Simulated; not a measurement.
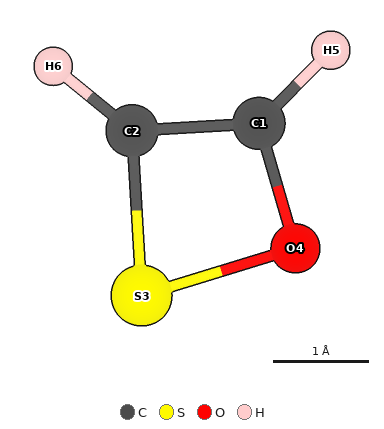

Fig. 1: The input geometry (ball-and-stick view, seen on its broad side; atoms are numbered from 1 in the order of the input).

## Single-point calculation of C₂H₂OS

- system: C₂H₂OS, SMILES c1cso1
- method: RKS PBE-D4/def2-TZVPP

The geometry is a minimum found at another level. The geometry comes from this level: PBE0-D4/def2-TZVP.

## The input
```yaml
crystal:
  periodic: [false, false, false]
  atoms:
    - {symbol: C, position_ang: [-0.274267, 0.218709, -0.575035]}
    - {symbol: C, position_ang: [0.175609, 0.315292, 0.683130]}
    - {symbol: S, position_ang: [0.606291, -1.375126, 0.653663]}
    - {symbol: O, position_ang: [-0.046095, -1.102461, -0.885314]}
    - {symbol: H, position_ang: [-0.722682, 0.866510, -1.313403]}
    - {symbol: H, position_ang: [0.261144, 1.077066, 1.436959]}
basis:
  gaussian: {orbitals: def2-TZVPP}
hamiltonian: {xc: pbe, dispersion: d4}
```

Launched with:
```bash
dft run in.yaml --threads 2 --pin off --events-out ev --progress --plain --max-ram 4352MiB
```

## Output
```
Functional definition: PBE
  name "PBE"
  cite "Perdew, Burke & Ernzerhof, Phys. Rev. Lett. 77, 3865 (1996) doi:10.1103/PhysRevLett.77.3865"
  parent pbe
  parameter kappa = 0.804
  parameter beta = 0.06672455060314922
  exchange = pbe_x(kappa = kappa, mu = beta*pi^2/3)
  correlation = pbe_c(beta = beta)
913 factors; their error is unknown
mean field evaluation 1: about -14966.0521 eV, gradient 7.6e1 eV
mean field evaluation 2: about -14892.8252 eV, gradient 1.7e2 eV
mean field evaluation 4: about -14977.4450 eV, gradient 3.2e1 eV
mean field evaluation 8: about -14979.3333 eV, gradient 3.0e-1 eV
mean field evaluation 16: about -14979.3151 eV, gradient 1.8e-4 eV
mean field -14979.31507330 eV, -550.4796755993 hartree, gradient 1.9e-5 eV, S^2 0.000000; 0 other end points of the search recorded, 0 dependent functions left out
reference -14979.31510338 eV, -550.4796767047 hartree; 19, 19 occupied and 144, 144 virtual orbitals, 913 factors
Total energy: -14979.43445159 eV, -550.4840626707 hartree
```

## Key numbers

```json
{"quantity": "outcome", "value": "converged"}
{"quantity": "total energy", "value": "−14979.4345 eV"}
{"quantity": "mean-field energy", "value": "−14979.3151 eV"}
{"quantity": "dispersion energy", "value": "−0.1193 eV"}
{"quantity": "SCF solution under orbital rotations", "value": "stable"}
{"quantity": "hardware", "value": "2 threads of Arm Neoverse V1, 23 GiB of memory available, shared host"}
{"quantity": "wall time", "value": "1.7 s (CPU time 3.2 s)"}
{"quantity": "peak memory", "value": "0.16 GiB"}
```
